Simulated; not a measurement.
# Which transitions make the dielectric constant of BaZnPF?

BaZnPF, tetragonal, space group P4/nmm (No. 129), a = 4.156 Å and c = 9.457 Å. The response was computed with PBEsol, from independent transitions between the bands, on a mesh of 6 × 6 × 4 k-points, with Gaussian lines of 0.17 eV full width. The field points along the optic axis.

All transitions between bands add to the electrons' share of the dielectric constant, ε∞, each weighted by the inverse of its energy.

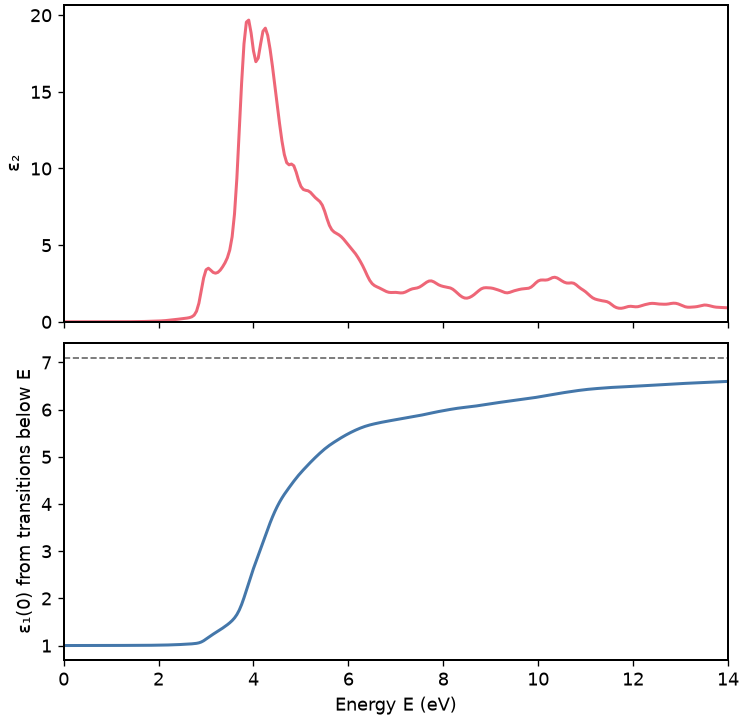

The lower curve adds up the transitions by ε₁(0) = 1 + (2/π) ∫ ε₂(E)/E dE, from zero to the energy on the axis. The dashed line marks where the run's own curve of ε₁ starts, 7.10. Half of what exceeds 1 is reached at 4.6 eV; transitions above 8 eV add 1.13. The integral ends at 6.60; the missing 0.51 belongs to transitions beyond the plot. Weighted with E instead of 1/E, the same integral counts electrons: up to 14 eV it comes to 10.4 electrons for each BaZnPF.

Local fields, left out here, as a rule lower ε∞. The attraction between electron and hole is left out; it would move strength to lower energies. PBEsol as a rule gives too small a gap, and with it too large a dielectric constant.

Run time: 61 s on 4 threads of Intel Xeon at 2.70GHz, shared host (SCF and optical response, PBEsol, BaZnPF, 8 atoms, k-mesh 6×6×3, cutoff 420 eV, dense mesh 6×6×4).
